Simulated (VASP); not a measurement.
# Bands of SnTe along high-symmetry lines, by element

SnTe in the cubic space group Fm3̄m, with a = 6.302 Å. Computed with PBE in VASP (7 × 7 × 7 k-points). The size of the dots shows how much of each state lies on each element, as shares of the weight projected on atoms.

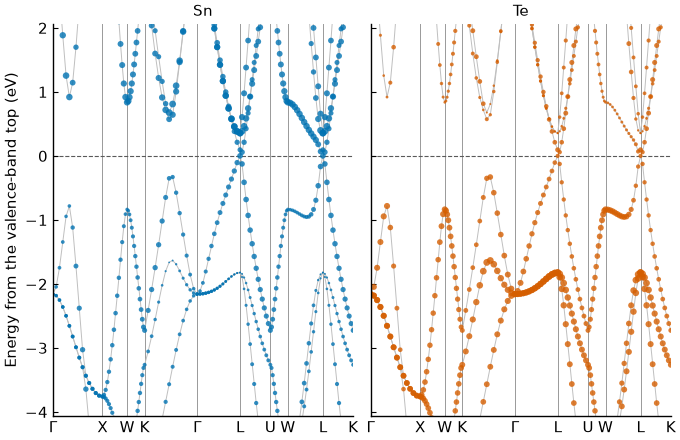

At the valence-band top, at L, 65 % of the weight lies on Sn and 35 % on Te. At the conduction-band bottom, between L and U (about 7 % of the way from L), 62 % of the weight lies on Sn and 38 % on Te. On the lines shown, the highest filled state is at L, the lowest empty one between L and U (about 7 % of the way from L). That makes an indirect gap of 0.06 eV. Vertical transitions start at 0.10 eV, at L. Another minimum, between L and W (about 7 % of the way from L), lies only 11 meV higher. No spin–orbit coupling is included, which for Te and Sn changes the bands noticeably.

Run time: 24 s on 2 MPI ranks of Intel Xeon 6975P-C (Granite Rapids), shared host (VASP, SCF and bands, PBE+D3(BJ), SnTe, 2 atoms, k-mesh 7×7×7, cutoff 400 eV).
